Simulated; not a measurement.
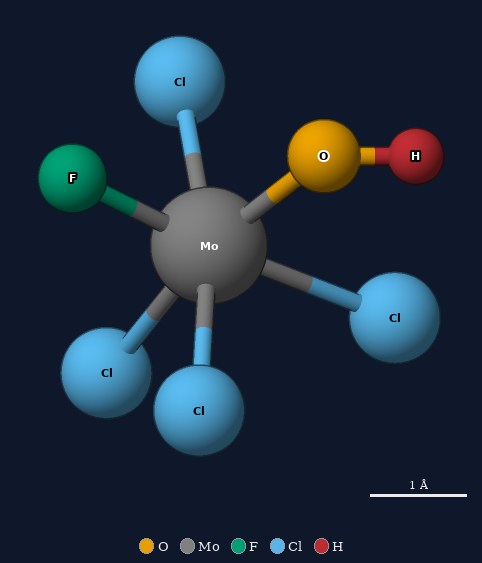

The structure as given in the input (ball-and-stick view, seen at a tilt). Sticks mark near contacts. Bond lengths as drawn: Cl–Mo 2.27 to 2.33 Å, F–Mo 1.84 Å, H–O 0.96 Å and Mo–O 1.83 Å.

# Run report: MoHCl₄OF, molecular dynamics (part 1 of 2)

The run: molecular dynamics of MoHCl₄OF, SMILES [OH][Mo]([F])([Cl])([Cl])([Cl])[Cl]. Method and program: RKS revPBE-d4/def2-SVP.

The geometry comes from this level: PBE0-D4/def2-TZVP.

## The input
```yaml
crystal:
  periodic: [false, false, false]
  atoms:
    - {symbol: O, position_ang: [-1.495366, -0.194806, 0.457334]}
    - {symbol: Mo, position_ang: [0.298263, -0.037251, 0.110549]}
    - {symbol: F, position_ang: [0.748397, -0.570180, 1.813919]}
    - {symbol: Cl, position_ang: [0.516225, -2.234092, -0.461471]}
    - {symbol: Cl, position_ang: [-0.501694, 0.609239, -1.976918]}
    - {symbol: Cl, position_ang: [0.403609, 2.091629, 0.921399]}
    - {symbol: Cl, position_ang: [2.357409, 0.301840, -0.782611]}
    - {symbol: H, position_ang: [-2.234743, -0.023480, -0.138002]}
basis:
  gaussian: {orbitals: def2-SVP}
hamiltonian: {xc: {name: revPBE}, dispersion: d4}
md: {timestep: 1 fs, n_steps: 30, ensemble: nve, temperature: 500, initial_velocities: maxwell_boltzmann, seed: 597}
```

Launch command:
```bash
dft run in.yaml --threads 4 --pin off --events-out ev --progress --plain --max-ram 11315MiB
```

## The program's output
```
Functional definition: revPBE
  name "revPBE"
  cite "Zhang & Yang, Phys. Rev. Lett. 80, 890 (1998) doi:10.1103/PhysRevLett.80.890"
  cite "Perdew, Burke & Ernzerhof, Phys. Rev. Lett. 77, 3865 (1996) doi:10.1103/PhysRevLett.77.3865"
  parameter kappa = 1.245
  parameter beta = 0.06672455060314922
  exchange = pbe_x(kappa = kappa, mu = beta*pi^2/3)
  correlation = pbe_c(beta = beta)
1432 factors; their error is unknown
mean field evaluation 1: about -56694.2435 eV, gradient 7.1e1 eV
mean field evaluation 2: about -56412.3828 eV, gradient 3.3e2 eV
mean field evaluation 4: about -56697.2156 eV, gradient 5.5e1 eV
mean field evaluation 8: about -56703.5580 eV, gradient 4.6e0 eV
mean field evaluation 16: about -56703.5394 eV, gradient 8.5e-3 eV
mean field -56703.53937997 eV, -2083.8166371745 hartree, gradient 3.8e-5 eV, S^2 0.000000; 0 other end points of the search recorded, 0 dependent functions left out
the calculation of the forces begins
reference -56703.53947200 eV, -2083.8166405563 hartree; 50, 50 occupied and 86, 86 virtual orbitals, 1432 factors
md step     0: t =     0.00 fs  T =   500.0 K  F+E_penalty+E_count = -56704.54243840 eV  E_kin = 0.387780 eV  conserved = -56704.15465840 eV  (36 SCF iters)
these checks for a lower state are left out or cut short: starts, cluster_reference, orbital_swaps, neighbouring_geometries, increment
1432 factors; their error is unknown
mean field -56703.52859865 eV, -2083.8162409683 hartree, gradient 2.5e-5 eV, S^2 0.000000; 0 other end points of the search recorded, 0 dependent functions left out
the calculation of the forces begins
reference -56703.52869061 eV, -2083.8162443477 hartree; 50, 50 occupied and 86, 86 virtual orbitals, 1432 factors
md step     1: t =     1.00 fs  T =   489.1 K  F+E_penalty+E_count = -56704.52999879 eV  E_kin = 0.379364 eV  conserved = -56704.15063488 eV  (35 SCF iters, 11 dispersion substeps)
[... from here on the SCF iterations and repeated set-up lines of each step are left out, up to the last step ...]
md step     2: t =     2.00 fs  T =   419.9 K  F+E_penalty+E_count = -56704.47037397 eV  E_kin = 0.325672 eV  conserved = -56704.14470181 eV  (36 SCF iters, 11 dispersion substeps)
md step     3: t =     3.00 fs  T =   397.2 K  F+E_penalty+E_count = -56704.45116500 eV  E_kin = 0.308054 eV  conserved = -56704.14311085 eV  (36 SCF iters, 11 dispersion substeps)
md step     4: t =     4.00 fs  T =   453.2 K  F+E_penalty+E_count = -56704.49789266 eV  E_kin = 0.351481 eV  conserved = -56704.14641147 eV  (36 SCF iters, 11 dispersion substeps)
md step     5: t =     5.00 fs  T =   523.1 K  F+E_penalty+E_count = -56704.55857934 eV  E_kin = 0.405713 eV  conserved = -56704.15286666 eV  (37 SCF iters, 11 dispersion substeps)
md step     6: t =     6.00 fs  T =   502.8 K  F+E_penalty+E_count = -56704.54306474 eV  E_kin = 0.389937 eV  conserved = -56704.15312818 eV  (36 SCF iters, 11 dispersion substeps)
md step     7: t =     7.00 fs  T =   418.0 K  F+E_penalty+E_count = -56704.46573388 eV  E_kin = 0.324207 eV  conserved = -56704.14152651 eV  (37 SCF iters, 11 dispersion substeps)
md step     8: t =     8.00 fs  T =   430.6 K  F+E_penalty+E_count = -56704.47868803 eV  E_kin = 0.333921 eV  conserved = -56704.14476677 eV  (35 SCF iters, 11 dispersion substeps)
md step     9: t =     9.00 fs  T =   501.1 K  F+E_penalty+E_count = -56704.54297552 eV  E_kin = 0.388601 eV  conserved = -56704.15437447 eV  (35 SCF iters, 11 dispersion substeps)
md step    10: t =    10.00 fs  T =   479.7 K  F+E_penalty+E_count = -56704.52290404 eV  E_kin = 0.372026 eV  conserved = -56704.15087758 eV  (36 SCF iters, 11 dispersion substeps)
md step    11: t =    11.00 fs  T =   395.5 K  F+E_penalty+E_count = -56704.45163655 eV  E_kin = 0.306712 eV  conserved = -56704.14492432 eV  (37 SCF iters, 11 dispersion substeps)
md step    12: t =    12.00 fs  T =   352.3 K  F+E_penalty+E_count = -56704.41624289 eV  E_kin = 0.273198 eV  conserved = -56704.14304496 eV  (37 SCF iters, 11 dispersion substeps)
md step    13: t =    13.00 fs  T =   387.6 K  F+E_penalty+E_count = -56704.44661981 eV  E_kin = 0.300627 eV  conserved = -56704.14599294 eV  (37 SCF iters, 11 dispersion substeps)
md step    14: t =    14.00 fs  T =   443.4 K  F+E_penalty+E_count = -56704.49627153 eV  E_kin = 0.343916 eV  conserved = -56704.15235571 eV  (36 SCF iters, 11 dispersion substeps)
md step    15: t =    15.00 fs  T =   415.8 K  F+E_penalty+E_count = -56704.47585848 eV  E_kin = 0.322458 eV  conserved = -56704.15340097 eV  (36 SCF iters, 11 dispersion substeps)
md step    16: t =    16.00 fs  T =   319.6 K  F+E_penalty+E_count = -56704.38981514 eV  E_kin = 0.247859 eV  conserved = -56704.14195605 eV  (37 SCF iters, 11 dispersion substeps)
md step    17: t =    17.00 fs  T =   319.0 K  F+E_penalty+E_count = -56704.39120121 eV  E_kin = 0.247382 eV  conserved = -56704.14381893 eV  (37 SCF iters, 11 dispersion substeps)
md step    18: t =    18.00 fs  T =   391.0 K  F+E_penalty+E_count = -56704.45742983 eV  E_kin = 0.303261 eV  conserved = -56704.15416904 eV  (36 SCF iters, 11 dispersion substeps)
md step    19: t =    19.00 fs  T =   377.9 K  F+E_penalty+E_count = -56704.44434139 eV  E_kin = 0.293088 eV  conserved = -56704.15125362 eV  (24 SCF iters, 11 dispersion substeps)
md step    20: t =    20.00 fs  T =   297.0 K  F+E_penalty+E_count = -56704.37541991 eV  E_kin = 0.230350 eV  conserved = -56704.14506979 eV  (36 SCF iters, 11 dispersion substeps)
md step    21: t =    21.00 fs  T =   254.3 K  F+E_penalty+E_count = -56704.34007549 eV  E_kin = 0.197199 eV  conserved = -56704.14287687 eV  (38 SCF iters, 11 dispersion substeps)
md step    22: t =    22.00 fs  T =   293.2 K  F+E_penalty+E_count = -56704.37306669 eV  E_kin = 0.227430 eV  conserved = -56704.14563658 eV  (37 SCF iters, 11 dispersion substeps)
md step    23: t =    23.00 fs  T =   359.4 K  F+E_penalty+E_count = -56704.43082780 eV  E_kin = 0.278772 eV  conserved = -56704.15205610 eV  (37 SCF iters, 11 dispersion substeps)
md step    24: t =    24.00 fs  T =   346.7 K  F+E_penalty+E_count = -56704.42251267 eV  E_kin = 0.268867 eV  conserved = -56704.15364614 eV  (37 SCF iters, 11 dispersion substeps)
md step    25: t =    25.00 fs  T =   261.1 K  F+E_penalty+E_count = -56704.34480545 eV  E_kin = 0.202503 eV  conserved = -56704.14230273 eV  (37 SCF iters, 11 dispersion substeps)
md step    26: t =    26.00 fs  T =   266.9 K  F+E_penalty+E_count = -56704.35039543 eV  E_kin = 0.206989 eV  conserved = -56704.14340676 eV  (36 SCF iters, 11 dispersion substeps)
md step    27: t =    27.00 fs  T =   350.2 K  F+E_penalty+E_count = -56704.42578079 eV  E_kin = 0.271607 eV  conserved = -56704.15417362 eV  (36 SCF iters, 11 dispersion substeps)
md step    28: t =    28.00 fs  T =   349.6 K  F+E_penalty+E_count = -56704.42265207 eV  E_kin = 0.271127 eV  conserved = -56704.15152493 eV  (36 SCF iters, 11 dispersion substeps)
md step    29: t =    29.00 fs  T =   277.2 K  F+E_penalty+E_count = -56704.36022473 eV  E_kin = 0.215017 eV  conserved = -56704.14520821 eV  (36 SCF iters, 11 dispersion substeps)
these checks for a lower state are left out or cut short: starts, cluster_reference, orbital_swaps, neighbouring_geometries, increment
1432 factors; their error is unknown
mean field -56703.37878615 eV, -2083.8107354604 hartree, gradient 2.5e-5 eV, S^2 0.000000; 0 other end points of the search recorded, 0 dependent functions left out
the calculation of the forces begins
reference -56703.37887864 eV, -2083.8107388592 hartree; 50, 50 occupied and 86, 86 virtual orbitals, 1432 factors
1432 factors; their error is unknown
mean field evaluation 256: about -56703.4497 eV, gradient 1.8e-1 eV
mean field -56703.37878615 eV, -2083.8107354604 hartree, gradient 2.5e-5 eV, S^2 0.000000; 2 other end points of the search recorded, 0 dependent functions left out
the calculation of the forces begins
reference -56703.37887864 eV, -2083.8107388592 hartree; 50, 50 occupied and 86, 86 virtual orbitals, 1432 factors
md step    30: t =    30.00 fs  T =   240.5 K  F+E_penalty+E_count = -56704.32942585 eV  E_kin = 0.186517 eV  conserved = -56704.14290865 eV  (61 SCF iters, 11 dispersion substeps)
```

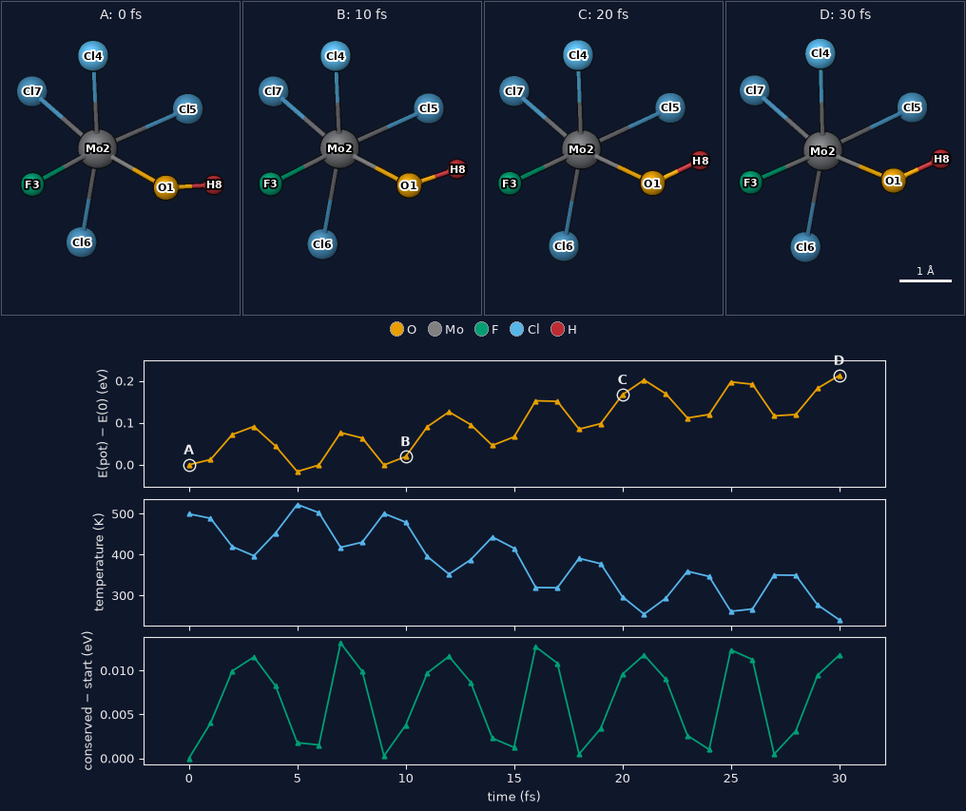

Frames of the molecular dynamics (ball-and-stick, seen at a tilt) above the curves, on which the letters mark them. The trajectory kept here has 31 frames over 30 fs. The temperature starts at 500 K, ranges from 240 to 523 K and averages 320 K over the second half. The potential energy ends 0.213 eV above its first value. The conserved quantity stays within 0.013 eV. After an unweighted best fit of the last frame on the first, the root-mean-square displacement is 0.24 Å, and H8 has moved furthest (0.49 Å).

```
Total energy: -56704.32951833 eV, -2083.8456742237 hartree
Atom 0 at    -1.571564    -0.421676     0.424093 Å, force    -0.904561    -0.388324    -1.429859 eV/Å
Atom 1 at     0.263120    -0.028981     0.142126 Å, force    -0.292050     0.440889    -0.146140 eV/Å
Atom 2 at     0.880693    -0.585986     1.826530 Å, force    -0.256477     0.314189    -0.258296 eV/Å
Atom 3 at     0.477566    -2.255434    -0.521826 Å, force     0.079789    -0.100935    -0.022254 eV/Å
Atom 4 at    -0.475457     0.617221    -2.009629 Å, force    -0.028920     0.092834     0.236709 eV/Å
Atom 5 at     0.442078     2.254691     0.925231 Å, force    -0.398188    -1.188349    -0.274254 eV/Å
Atom 6 at     2.392151     0.261902    -0.767706 Å, force    -0.190652    -0.129751     0.226337 eV/Å
Atom 7 at    -2.311413    -0.772159    -0.239829 Å, force     1.991060     0.959447     1.667756 eV/Å
Dipole moment:    -0.525460    -0.149471    -0.110657 e Å
```

## Trajectory as extended XYZ (Å, eV, eV/Å), 25 of the 31 frames kept, from step=0 to step=30
```
8
Properties=species:S:1:pos:R:3:forces:R:3 step=0 time_fs=0.0 energy=-56704.54244 temperature=500.0
O    -1.4954   -0.1948    0.4573   -0.4818  -0.2338   0.6925
Mo    0.2983   -0.0373    0.1105    0.3014   0.0956  -0.2771
F     0.7484   -0.5702    1.8139    0.2459  -0.2572   0.8254
Cl    0.5162   -2.2341   -0.4615    0.0063  -0.7483  -0.2343
Cl   -0.5017    0.6092   -1.9769   -0.2022   0.1807  -0.5816
Cl    0.4036    2.0916    0.9214   -0.0324   0.7449   0.2433
Cl    2.3574    0.3018   -0.7826    0.7529   0.0994  -0.2490
H    -2.2347   -0.0235   -0.1380   -0.5901   0.1187  -0.4192
8
Properties=species:S:1:pos:R:3:forces:R:3 step=1 time_fs=1.0 energy=-56704.53000 temperature=489.1
O    -1.4956   -0.2038    0.4578   -2.0339   0.1127  -0.6098
Mo    0.2970   -0.0376    0.1102    0.3294   0.1534  -0.0626
F     0.7541   -0.5723    1.8162    0.2066  -0.2033   0.7101
Cl    0.5147   -2.2317   -0.4626    0.0182  -0.7918  -0.2471
Cl   -0.4999    0.6088   -1.9763   -0.2250   0.1939  -0.6099
Cl    0.4057    2.0980    0.9216   -0.0493   0.6416   0.2158
Cl    2.3561    0.3003   -0.7814    0.7690   0.1015  -0.2687
H    -2.2611   -0.0457   -0.1839    0.9850  -0.2080   0.8720
8
Properties=species:S:1:pos:R:3:forces:R:3 step=2 time_fs=2.0 energy=-56704.47037 temperature=419.9
O    -1.4970   -0.2128    0.4579   -2.7946   0.2517  -1.3578
Mo    0.2958   -0.0379    0.1098    0.3383   0.2055   0.1504
F     0.7599   -0.5745    1.8189    0.1625  -0.1468   0.5842
Cl    0.5133   -2.2296   -0.4638    0.0283  -0.8281  -0.2572
Cl   -0.4981    0.6083   -1.9758   -0.2456   0.2042  -0.6288
Cl    0.4078    2.1045    0.9218   -0.0675   0.5348   0.1874
Cl    2.3550    0.2989   -0.7802    0.7805   0.1022  -0.2831
H    -2.2780   -0.0698   -0.2214    1.7980  -0.3235   1.6050
8
Properties=species:S:1:pos:R:3:forces:R:3 step=4 time_fs=4.0 energy=-56704.49789 temperature=453.2
O    -1.5049   -0.2303    0.4556   -2.3706   0.1776  -1.3086
Mo    0.2934   -0.0385    0.1090    0.3362   0.3053   0.5315
F     0.7717   -0.5791    1.8250    0.0579  -0.0275   0.3048
Cl    0.5103   -2.2260   -0.4663    0.0391  -0.8739  -0.2664
Cl   -0.4947    0.6077   -1.9754   -0.2687   0.2128  -0.6251
Cl    0.4120    2.1180    0.9225   -0.1105   0.3097   0.1287
Cl    2.3535    0.2960   -0.7782    0.7903   0.0959  -0.2859
H    -2.2586   -0.1273   -0.2483    1.5263  -0.1999   1.5209
8
Properties=species:S:1:pos:R:3:forces:R:3 step=5 time_fs=5.0 energy=-56704.55858 temperature=523.1
O    -1.5112   -0.2388    0.4531   -1.2047   0.0475  -0.4099
Mo    0.2923   -0.0387    0.1087    0.3296   0.3551   0.6944
F     0.7777   -0.5814    1.8283   -0.0002   0.0333   0.1584
Cl    0.5089   -2.2245   -0.4677    0.0398  -0.8836  -0.2658
Cl   -0.4931    0.6074   -1.9755   -0.2725   0.2111  -0.6020
Cl    0.4140    2.1248    0.9229   -0.1347   0.1938   0.0990
Cl    2.3530    0.2947   -0.7773    0.7893   0.0888  -0.2752
H    -2.2250   -0.1593   -0.2386    0.4534  -0.0458   0.6011
```

Time and hardware: the run behind this (8 atoms in its input) took 80 s of wall time on 4 threads of Arm Neoverse V1. The host was shared with other jobs. The program was a development build.
